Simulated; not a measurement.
# Reflectivity of GaAs

GaAs in the cubic space group F4̄3m; a = 5.654 Å. The program computed the response with PBE, for independent particles, on a mesh of 10 × 10 × 10 k-points, with Gaussian lines of 0.17 eV full width. The curve follows from the dielectric function.

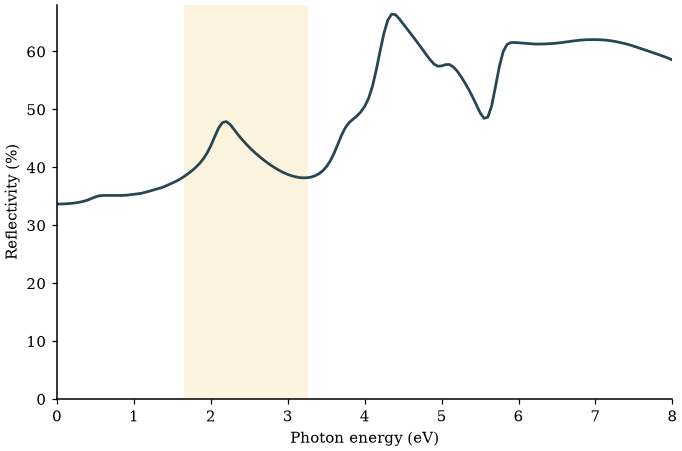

At normal incidence a surface in air reflects 33.7 % of light far below the gap, as long as the ions hold still. In the range shown reflectivity peaks at 4.3 eV with 66 %. Visible light is shaded.

Weak waves in the curves can still stem from the k-mesh. Local fields are left out. The gap of PBE is as a rule too small: direct transitions that show just above it here may need more energy in the real crystal.

The run (SCF and optical response, PBE, GaAs, 2 atoms, k-mesh 10×10×10, cutoff 420 eV, dense mesh 10×10×10) took 9 s on 4 threads of Arm Neoverse V2, shared host.
